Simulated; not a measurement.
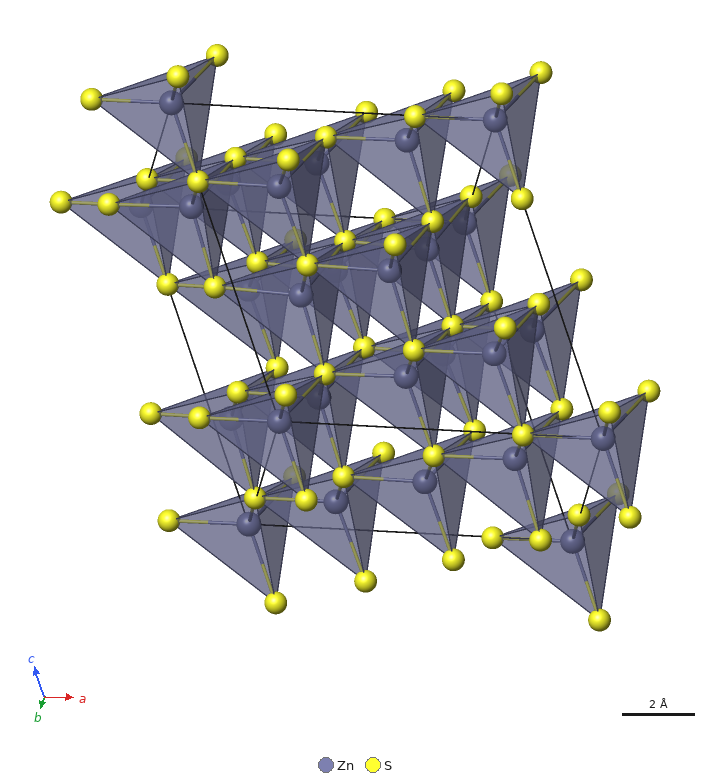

Figure 1. The starting structure (polyhedral view of the cell of the calculation, seen at an oblique angle; polyhedra are completed across the faces of the cell).

# Geometry relaxation of ZnS (part 1 of 2)

The run: geometry relaxation of ZnS (32 atoms in the cell). Method and program: DFT PBE, scalar-relativistic, plane waves, PAW, no spin polarisation.

The structure derives from a Materials Project entry. It belongs to a series of runs on one base structure; here: the perfect supercell shaken and relaxed.

**The input**
```yaml
crystal:
  lattice:
    - [5.4423574058, 5.4423574058, -5.4423574058]
    - [-5.4423574058, -5.4423574058, -5.4423574058]
    - [-5.4423574058, 5.4423574058, 5.4423574058]
  atoms:
    - { symbol: Zn, position: [0.2537027739, 0.5013324925, 0.2507555352] }
    - { symbol: Zn, position: [0.4986506532, 0.2522984809, 0.2493473839] }
    - { symbol: Zn, position: [0.7501433317, 0.0072025025, 0.2547715695] }
    - { symbol: Zn, position: [0.7509749254, 0.498543382, 0.7418296823] }
    - { symbol: Zn, position: [-0.0055889152, 0.4944897964, 0.4985712558] }
    - { symbol: Zn, position: [0.2545821235, 0.2497741682, 0.4903455757] }
    - { symbol: Zn, position: [0.5099244168, 0.0090008161, 0.5034049266] }
    - { symbol: Zn, position: [0.7414510895, 0.7439914364, 0.4918903959] }
    - { symbol: Zn, position: [1.0075076261, 0.755867647, 0.2535835374] }
    - { symbol: Zn, position: [0.4962782137, 0.4967493363, -0.0026776191] }
    - { symbol: Zn, position: [0.7537628555, 0.2515152536, 0.0044117355] }
    - { symbol: Zn, position: [0.0053141287, 0.2532282615, 0.7560526076] }
    - { symbol: Zn, position: [0.2487930813, 0.9952444072, 0.7491829701] }
    - { symbol: Zn, position: [0.4901360768, 0.7407488097, 0.7383699855] }
    - { symbol: Zn, position: [0.0011621143, 0.0015786315, 0.000496251] }
    - { symbol: Zn, position: [0.2453217115, 0.7412445833, -0.0001733106] }
    - { symbol: S, position: [0.2463477034, 0.4974474808, 1.17978e-05] }
    - { symbol: S, position: [0.5038443473, 0.258086291, 0.0026277435] }
    - { symbol: S, position: [0.754875798, 0.0067354412, -3.28109e-05] }
    - { symbol: S, position: [0.7508419867, 0.5001879035, 0.5008379975] }
    - { symbol: S, position: [0.0046877256, 0.4992262902, 0.2528884179] }
    - { symbol: S, position: [0.2453425446, 0.244127244, 0.2407721177] }
    - { symbol: S, position: [0.5015297494, 0.0055737212, 0.2518243089] }
    - { symbol: S, position: [0.7609865776, 0.7597979042, 0.2566842168] }
    - { symbol: S, position: [-0.0006569529, 0.7588173479, 0.0044816867] }
    - { symbol: S, position: [0.5039561973, 0.5027734282, 0.7547444799] }
    - { symbol: S, position: [0.7473691167, 0.2512648717, 0.7486768921] }
    - { symbol: S, position: [-0.0067901208, 0.2513172288, 0.5024508375] }
    - { symbol: S, position: [0.2571266558, 0.0043101294, 0.505954031] }
    - { symbol: S, position: [0.5010713682, 0.7483389258, 0.5004287462] }
    - { symbol: S, position: [0.0011895375, -0.0021644684, 0.7521158727] }
    - { symbol: S, position: [0.2540040293, 0.7409958468, 0.750952632] }
basis:
  ecutwfc: 420
  xc_grid: 2
kpoints:
  mp_grid: { grid: [2, 2, 2], shift: [0.5, 0.5, 0.5] }
hamiltonian:
  xc: pbe
scf:
  occupations: { method: gaussian, width: 0.02 }
output:
  forces: true
  stress: false
  eigenvalues: true
relax:
  adjacent_minimum: "off"
  f_tol: 0.03
  max_steps: 25
```

Machine: 8 threads of Arm Neoverse V1, 24 GiB of memory available, shared host.

Launched with:
```bash
dft run input.yaml --threads 8 --pin off --max-ram 16384MiB --backend cpu --events-out ev --progress --plain --runs-dir out
```

**Output**
```
Engine: dft, aarch64-unknown-linux-gnu
Pseudopotentials: kind: paw
Pseudopotential: Zn, paw, valence charge 12, recommended cutoff 420 eV (normal), Zn.paw
Pseudopotential: S, paw, valence charge 6, recommended cutoff 420 eV (normal), S.paw
Functional definition: PBE
  parameter kappa = 0.804
  parameter beta = 0.06672455060314922
  exchange = pbe_x(kappa = kappa, mu = beta*pi^2/3)
  correlation = pbe_c(beta = beta)
Crystal: 32 atoms, lattice volume = 644.794 Å³
Basis set: ecut = 420 eV, 12623 PW (Γ), exchange–correlation on 128×128×128 points (8 copies of the dense FFT grid, shifted against one another)
Bands: 176, of which v1, the nominal top of the filled ones, is band 144 counted from 1 (143 counted from 0)
Symmetry: 1 space group operations
Space group: P1 (ITA 1), of the structure as read, at distance tolerance 8.6e-5 Å
k-points: 4 of 8 (time reversal used)
Non-local potential: Zn, projectors of the file, l = 0: 2, l = 1: 2, l = 2: 3, l = 3: 1
Non-local potential: S, projectors of the file, l = 0: 2, l = 1: 2, l = 2: 2
PAW form: soft (Blöchl's): semilocal exchange-correlation on the pseudo side does not see the compensation charge
PAW one-centre angular grid: Zn, 590 points (default); XC on 64 Gauss nodes
PAW one-centre angular grid: S, 110 points (default); XC on 64 Gauss nodes
Initial density: superposition of atomic densities (neutral atoms: chi_scale 0, normalization atom), corrected by the library's trained network
Initial wavefunctions: pseudopotential atomic-orbital guess
Functional: x = pbe(κ = 0.804, μ = 0.2195149727645171), c = pbe(β = 0.06672455060314922)
SCF iter   1: F=—  HF=-67563.316145 eV  |F-HF|=—  |Δ(HF+E_count)|=         —  Δρ=7.31e-4  dr2=5.06e-3  ethr=1.77e-3  ⟨swp⟩=6.0  Hψ=2891  notcnv=0  defer=39
preconditioner: auto → Resta (q_TF=auto, 2.385 Å⁻¹)  ε∞=6.5  [insulator: Δε(μ)=3.531 eV  Ē_g=10.541 eV  σ=0.020 eV  W_gap=1.00  n_scr=140 (ndim 8)  ℏωp=24.8 eV  f_vac=0.031  D(μ)=0.00/eV (n_scr^D=0)  ε∞_Penn≈6.5]
SCF iter   2: F=—  HF=-67563.316876 eV  |F-HF|=—  |Δ(HF+E_count)|=   7.31e-4  Δρ=4.39e-4  dr2=1.35e-3  ethr=1.76e-6  ⟨swp⟩=2.8  Hψ=1404  notcnv=0  defer=81
SCF iter   3: F=—  HF=-67563.317432 eV  |F-HF|=—  |Δ(HF+E_count)|=   5.56e-4  Δρ=2.63e-4  dr2=2.33e-4  ethr=4.69e-7  ⟨swp⟩=2.0  Hψ=1173  notcnv=0  defer=81
SCF iter   4: F=—  HF=-67563.317286 eV  |F-HF|=—  |Δ(HF+E_count)|=   1.46e-4  Δρ=6.84e-5  dr2=2.64e-5  ethr=8.09e-8  ⟨swp⟩=2.0  Hψ=1116  notcnv=0  defer=81
iter 5 did not close the SCF: its close was put off for the readings that it lacked (scf_convergence_deferred on its scf_iter line)
SCF iter   5: F=-67563.317306 eV  HF=-67563.317302 eV  |F-HF|=4.01e-6  |Δ(HF+E_count)|=   1.63e-5  Δρ=2.39e-5  dr2=6.60e-6  ethr=9.17e-9  ⟨swp⟩=2.0  Hψ=1173  notcnv=0  defer=81
SCF iter   6: F=-67563.317308 eV  HF=-67563.317307 eV  |F-HF|=6.23e-7  |Δ(HF+E_count)|=   5.15e-6  Δρ=7.65e-6  dr2=4.67e-7  ethr=2.29e-9  ⟨swp⟩=10.2  Hψ=3333  notcnv=0
SCF 1 converged in 6 iterations: F = -67563.317308 eV  dr2 = 4.67e-7
  greatest PAW one-centre occupation: 0.984 electrons in one spin orbital (limit 2), on the Zn atom at site 5 (counted from 0), in its partial waves of l = 2
relax step   1: F+E_penalty+E_count = -67563.31730809 eV  Δ(F+E_penalty+E_count) = +0.000e0 eV  max|allowed force component| = 7.532e-1 eV/Å  Δτ_max = 0.0000 Å  (6 SCF iters, dr2 threshold 2.25e-5 eV, accepted)
Initial density: handed on by an earlier stage of this run
Initial wavefunctions: those handed on with the density
iter 1 solved again at ethr=1.48e-5 eV; its pass at ethr=3.10e-3 eV (dr2=4.27e-2 eV) is discarded
SCF iter   1: F=—  HF=-67563.652816 eV  |F-HF|=—  |Δ(HF+E_count)|=         —  Δρ=3.58e-3  dr2=4.43e-2  ethr=1.48e-5  ⟨swp⟩=2.8  Hψ=2583  notcnv=0  defer=97
preconditioner: auto → Resta (q_TF=auto, 2.385 Å⁻¹)  ε∞=6.5  [insulator: Δε(μ)=3.572 eV  Ē_g=10.546 eV  σ=0.020 eV  W_gap=1.00  n_scr=140 (ndim 8)  ℏωp=24.8 eV  f_vac=0.030  D(μ)=0.00/eV (n_scr^D=0)  ε∞_Penn≈6.5]
SCF iter   2: F=—  HF=-67563.645119 eV  |F-HF|=—  |Δ(HF+E_count)|=   7.70e-3  Δρ=1.88e-3  dr2=1.28e-2  ethr=1.48e-5  ⟨swp⟩=2.8  Hψ=1142  notcnv=0  defer=97
SCF iter   3: F=—  HF=-67563.643712 eV  |F-HF|=—  |Δ(HF+E_count)|=   1.41e-3  Δρ=5.10e-4  dr2=1.22e-3  ethr=4.45e-6  ⟨swp⟩=2.0  Hψ=1150  notcnv=0  defer=97
SCF iter   4: F=—  HF=-67563.643265 eV  |F-HF|=—  |Δ(HF+E_count)|=   4.47e-4  Δρ=2.25e-4  dr2=3.24e-4  ethr=4.24e-7  ⟨swp⟩=2.0  Hψ=1119  notcnv=0  defer=97
SCF iter   5: F=—  HF=-67563.643210 eV  |F-HF|=—  |Δ(HF+E_count)|=   5.57e-5  Δρ=7.10e-5  dr2=4.48e-5  ethr=1.13e-7  ⟨swp⟩=2.0  Hψ=1108  notcnv=0  defer=97
SCF iter   6: F=-67563.643214 eV  HF=-67563.643215 eV  |F-HF|=7.08e-7  |Δ(HF+E_count)|=   5.37e-6  Δρ=1.91e-5  dr2=3.83e-6  ethr=1.23e-8  ⟨swp⟩=10.8  Hψ=3061  notcnv=0
SCF 2 converged in 6 iterations: F = -67563.643214 eV  dr2 = 3.83e-6
relax step   2: F+E_penalty+E_count = -67563.64321421 eV  Δ(F+E_penalty+E_count) = -3.259e-1 eV  max|allowed force component| = 3.892e-1 eV/Å  Δτ_max = 0.0869 Å  (6 SCF iters, dr2 threshold 3.55e-5 eV, accepted)
SCF iter   1: F=—  HF=-67563.781238 eV  |F-HF|=—  |Δ(HF+E_count)|=         —  Δρ=3.79e-3  dr2=5.26e-2  ethr=1.08e-4  ⟨swp⟩=4.2  Hψ=1823  notcnv=0  defer=97
preconditioner: auto → Resta (q_TF=auto, 2.385 Å⁻¹)  ε∞=6.5  [insulator: Δε(μ)=3.589 eV  Ē_g=10.547 eV  σ=0.020 eV  W_gap=1.00  n_scr=140 (ndim 8)  ℏωp=24.8 eV  f_vac=0.030  D(μ)=0.00/eV (n_scr^D=0)  ε∞_Penn≈6.5]
SCF iter   2: F=—  HF=-67563.765593 eV  |F-HF|=—  |Δ(HF+E_count)|=   1.56e-2  Δρ=1.79e-3  dr2=1.11e-2  ethr=1.83e-5  ⟨swp⟩=3.0  Hψ=1355  notcnv=0  defer=97
SCF iter   3: F=—  HF=-67563.763520 eV  |F-HF|=—  |Δ(HF+E_count)|=   2.07e-3  Δρ=4.65e-4  dr2=1.02e-3  ethr=3.84e-6  ⟨swp⟩=2.0  Hψ=1147  notcnv=0  defer=97
SCF iter   4: F=—  HF=-67563.762821 eV  |F-HF|=—  |Δ(HF+E_count)|=   6.99e-4  Δρ=2.02e-4  dr2=3.21e-4  ethr=3.55e-7  ⟨swp⟩=2.0  Hψ=1119  notcnv=0  defer=97
SCF iter   5: F=—  HF=-67563.762837 eV  |F-HF|=—  |Δ(HF+E_count)|=   1.63e-5  Δρ=6.99e-5  dr2=4.85e-5  ethr=1.11e-7  ⟨swp⟩=2.0  Hψ=1009  notcnv=0  defer=97
SCF iter   6: F=-67563.762846 eV  HF=-67563.762847 eV  |F-HF|=8.63e-7  |Δ(HF+E_count)|=   1.00e-5  Δρ=2.11e-5  dr2=4.17e-6  ethr=3.29e-9  ⟨swp⟩=11.0  Hψ=3325  notcnv=0
SCF 3 converged in 6 iterations: F = -67563.762846 eV  dr2 = 4.17e-6
  greatest PAW one-centre occupation: 0.983 electrons in one spin orbital (limit 2), on the Zn atom at site 9 (counted from 0), in its partial waves of l = 2
relax step   3: F+E_penalty+E_count = -67563.76284608 eV  Δ(F+E_penalty+E_count) = -1.196e-1 eV  max|allowed force component| = 7.905e-3 eV/Å  Δτ_max = 0.0768 Å  (6 SCF iters, dr2 threshold 9.47e-6 eV, accepted)
iter 1 solved again at ethr=1.44e-9 eV; its pass at ethr=3.10e-3 eV (dr2=4.14e-6 eV) is discarded
SCF iter   1: F=—  HF=-67563.763548 eV  |F-HF|=—  |Δ(HF+E_count)|=         —  Δρ=2.10e-5  dr2=4.14e-6  ethr=1.44e-9  ⟨swp⟩=1.0  Hψ=1656  notcnv=0
preconditioner: auto → Resta (q_TF=auto, 2.385 Å⁻¹)  ε∞=6.5  [insulator: Δε(μ)=3.588 eV  Ē_g=10.540 eV  σ=0.020 eV  W_gap=1.00  n_scr=140 (ndim 8)  ℏωp=24.8 eV  f_vac=0.029  D(μ)=0.00/eV (n_scr^D=0)  ε∞_Penn≈6.5]
SCF iter   2: F=—  HF=-67563.762847 eV  |F-HF|=—  |Δ(HF+E_count)|=   7.01e-4  Δρ=1.26e-5  dr2=1.94e-6  ethr=1.44e-9  ⟨swp⟩=2.0  Hψ=1118  notcnv=0
SCF iter   3: F=—  HF=-67563.762848 eV  |F-HF|=—  |Δ(HF+E_count)|=   4.37e-7  Δρ=8.36e-6  dr2=9.92e-7  ethr=6.73e-10  ⟨swp⟩=2.0  Hψ=924  notcnv=0
SCF iter   4: F=-67563.762848 eV  HF=-67563.762848 eV  |F-HF|=7.48e-9  |Δ(HF+E_count)|=   6.49e-7  Δρ=1.37e-6  dr2=1.94e-8  ethr=3.47e-11  ⟨swp⟩=3.2  Hψ=2782  notcnv=0
SCF 4 converged in 4 iterations: F = -67563.762848 eV  dr2 = 1.94e-8
relax step   4: F+E_penalty+E_count = -67563.76284839 eV  Δ(F+E_penalty+E_count) = -2.313e-6 eV  max|allowed force component| = 7.908e-3 eV/Å  Δτ_max = 0.0000 Å  (4 SCF iters, accepted)
```

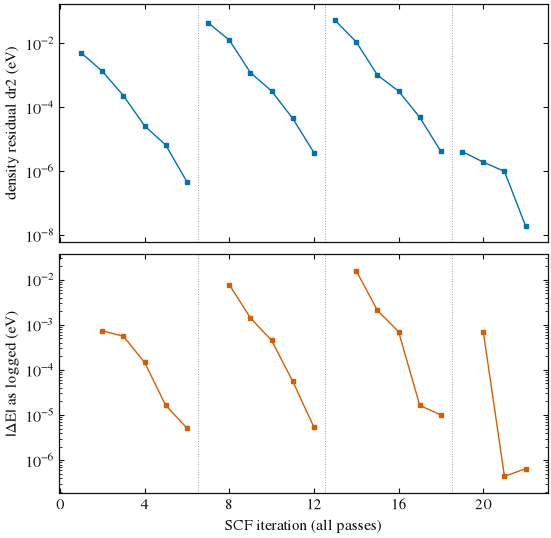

Figure 2. Convergence of the self-consistent field: density residual dr2 and size of the energy change against the SCF iteration. The dotted lines part the SCF passes of the relaxation: geometry steps, rejected trials and re-solves on a re-selected basis. The passes take 6, 6, 6 and 4 iterations.

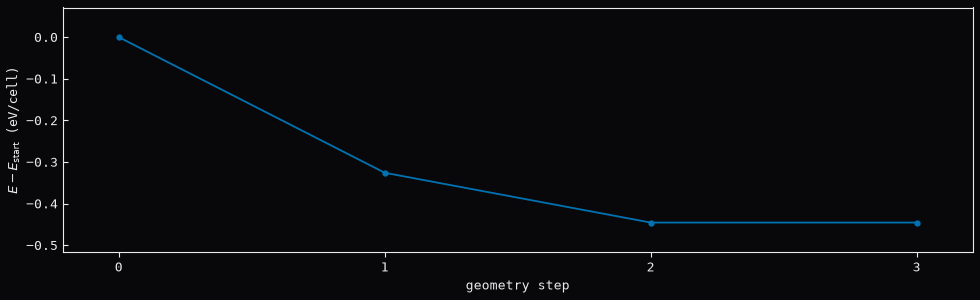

Figure 3. Progress of the relaxation, step by step (the first geometry is step 0 here and step 1 in the log).

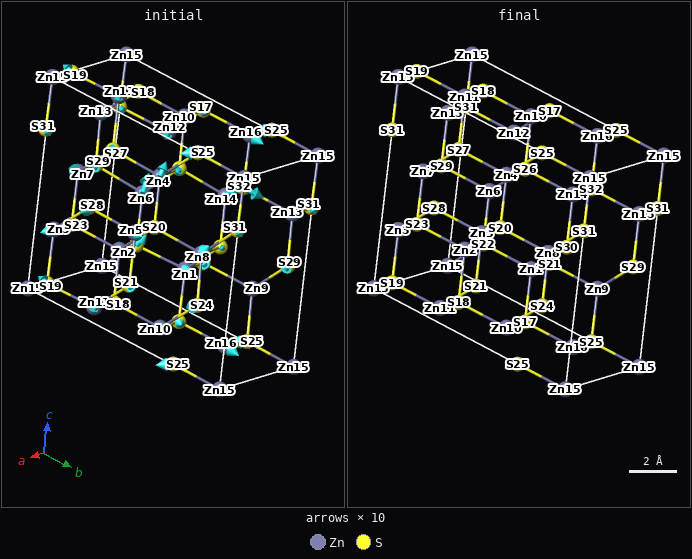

Figure 4. Before (left) and after (right) the relaxation, at one scale (ball-and-stick view of the cell of the calculation, seen slightly off an axis). The teal arrows give the displacements, magnified 10 times. The largest moves, 0.11 Å, are those of Zn6 and S32. By element the largest moves are S 0.11 Å, Zn 0.11 Å. The cell doesn't change. Among the contacts that change: Zn6–S28 2.509 → 2.358 Å, Zn14–S19 2.490 → 2.358 Å, Zn10–S24 2.474 → 2.357 Å, Zn14–S32 2.269 → 2.355 Å. Among the angles that change: Zn4–S25–Zn16 104.4° → 109.4°, Zn14–S32–Zn16 114.2° → 109.4°, S25–Zn4–S26 104.9° → 109.5°. The space group (tolerance 0.01 Å) goes from P1 (No. 1) to F-43m (No. 216). The energy falls by 0.446 eV per cell of the calculation in 3 geometry steps. Largest force component: 0.75 eV/Å at the start, 0.0079 eV/Å at the end. (Atoms are counted from 1 in the order of the input.)

```
SCF converged after 4 iterations
Free energy (F): -67563.762848 eV
Harris-Foulkes:  -67563.762848 eV  (|F-HF|=7.48e-9)
Internal energy: -67563.762848 eV  (E = F + TS)
E sigma→0 (E₀):  -67563.762848 eV
Fermi energy:    6.915131 eV
--- Per-component energies (eV) ---
  E_band       = 23.280617
  E_kinetic    = 3804.945000
  E_local      = -32875.716490  (includes V_loc(G=0)·N_el)
  E_nonlocal   = 10286.392195
  E_hartree    = 13739.112865
  E_xc         = -3745.928612
  E_vxc        = -2226.832570  (∫ρ·V_xc dr)
  E_paw        = -38859.832228  (= ΣΔE_a)
  E_vpaw       = -6443.728690  (= ΣTr[D̂ρ^β])
  E_aug_tail   = -0.005573  (compensation charges beyond the density's cutoff)
  E_ewald      = -19912.730006
  E_smearing   = -0.000000  (= −TS)
  E_closure    = 0.000000  (closes the sum)
  Σ components = -67563.762848   (vs F -67563.762848, Δ=0.00e0)
--- Forces (eV/Å), atoms counted from 1 ---
  atom   1  Zn     0.00497300     0.00066843     0.00074774
  atom   2  Zn     0.00012876     0.00093479    -0.00182001
  atom   3  Zn     0.00465233     0.00023049     0.00049901
  atom   4  Zn    -0.00166183     0.00391329     0.00302659
  atom   5  Zn    -0.00017115    -0.00081322    -0.00189009
  atom   6  Zn    -0.00530760    -0.00043163     0.00314994
  atom   7  Zn     0.00471153    -0.00461879     0.00790753
  atom   8  Zn     0.00012280     0.00319316    -0.00033578
  atom   9  Zn     0.00128136     0.00194014     0.00064819
  atom  10  Zn    -0.00530243    -0.00277477     0.00175302
  atom  11  Zn    -0.00201083    -0.00774619    -0.00197277
  atom  12  Zn     0.00245290    -0.00368595     0.00146471
  atom  13  Zn     0.00239231     0.00228979    -0.00081746
  atom  14  Zn     0.00156238     0.00605833    -0.00411147
  atom  15  Zn     0.00001733    -0.00315355    -0.00012925
  atom  16  Zn    -0.00309346    -0.00287861    -0.00336305
  atom  17  S      0.00033877     0.00147779    -0.00132450
  atom  18  S      0.00097069     0.00047364     0.00006288
  atom  19  S      0.00104809     0.00203086     0.00018490
  atom  20  S      0.00007934     0.00043476    -0.00014928
  atom  21  S      0.00062741    -0.00026220     0.00072403
  atom  22  S     -0.00182615     0.00146114     0.00002229
  atom  23  S     -0.00149833     0.00223725    -0.00044744
  atom  24  S      0.00027833     0.00032319     0.00031580
  atom  25  S      0.00140488     0.00148436    -0.00074521
  atom  26  S     -0.00081597    -0.00075152     0.00001901
  atom  27  S     -0.00004433    -0.00150301    -0.00077320
  atom  28  S     -0.00001957    -0.00031236    -0.00053757
  atom  29  S     -0.00060090    -0.00176580     0.00057825
  atom  30  S     -0.00187038     0.00114060     0.00020641
  atom  31  S     -0.00050030     0.00009623    -0.00162231
  atom  32  S     -0.00229358     0.00029569    -0.00127131
  max |Σ_I F_I| component: 2.54e-5 eV/Å
--- Band table (eV) ---
  k-point 0: bands = ["-7.0779", "-7.0777", "-7.0773", "-7.0771", "-6.4562", "-6.4560", "-6.4560", "-6.4557", "-6.4556", "-6.4554", "-6.4553", "-6.4552", "-6.4552", "-6.4549", "-6.4547", "-6.4545", "-0.6860", "-0.6859", "-0.6859", "-0.6858", "-0.6760", "-0.6759", "-0.6758", "-0.6758", "-0.6757", "-0.6756", "-0.6755", "-0.6754", "-0.6534", "-0.6533", "-0.6532", "-0.6531", "-0.6530", "-0.6529", "-0.6528", "-0.6527", "-0.6526", "-0.6526", "-0.6524", "-0.6523",
      "-0.5241", "-0.5239", "-0.5238", "-0.5237", "-0.5236", "-0.5235", "-0.5235", "-0.5234", "-0.5233", "-0.5232", "-0.5230", "-0.5229", "-0.4115", "-0.4113", "-0.4112", "-0.4111", "-0.4111", "-0.4110", "-0.4109", "-0.4108", "-0.4108", "-0.4107", "-0.4106", "-0.4105", "-0.2632", "-0.2632", "-0.2631", "-0.2631", "-0.2630", "-0.2630", "-0.2629", "-0.2628", "-0.2237", "-0.2236", "-0.2236", "-0.2236", "-0.2236", "-0.2235", "-0.2235", "-0.2234",
      "-0.2234", "-0.2233", "-0.2233", "-0.2232", "-0.1037", "-0.1037", "-0.1036", "-0.1035", "-0.1034", "-0.1033", "-0.1032", "-0.1032", "-0.1031", "-0.1029", "-0.1029", "-0.1027", "1.1282", "1.1287", "1.1291", "1.1296", "1.1299", "1.1302", "1.1306", "1.1308", "1.1312", "1.1315", "1.1321", "1.1324", "2.7308", "2.7316", "2.7318", "2.7320", "3.1895", "3.1898", "3.1903", "3.1904", "3.1905", "3.1907", "3.1911", "3.1915",
      "3.1917", "3.1918", "3.1921", "3.1923", "3.9731", "3.9733", "3.9736", "3.9738", "3.9739", "3.9742", "3.9743", "3.9746", "3.9749", "3.9752", "3.9754", "3.9757", "5.0613", "5.0615", "5.0617", "5.0619", "5.0622", "5.0623", "5.0626", "5.0629", "8.9205", "8.9205", "8.9206", "8.9210", "9.8309", "9.8314", "9.8323", "9.8324", "9.8327", "9.8331", "9.8335", "9.8339", "9.8343", "9.8352", "9.8355", "9.8365",
      "11.4333", "11.4342", "11.4345", "11.4353", "11.4357", "11.4363", "11.4372", "11.4376", "11.4380", "11.4386", "11.4395", "11.4399", "12.3807", "12.3820", "12.3824", "12.3828"]
```

The PBE relaxation behind this (32 atoms in its input) needed 50 s on 8 threads of Arm Neoverse V1. The machine was shared, so the time is rough. The program was a development build.
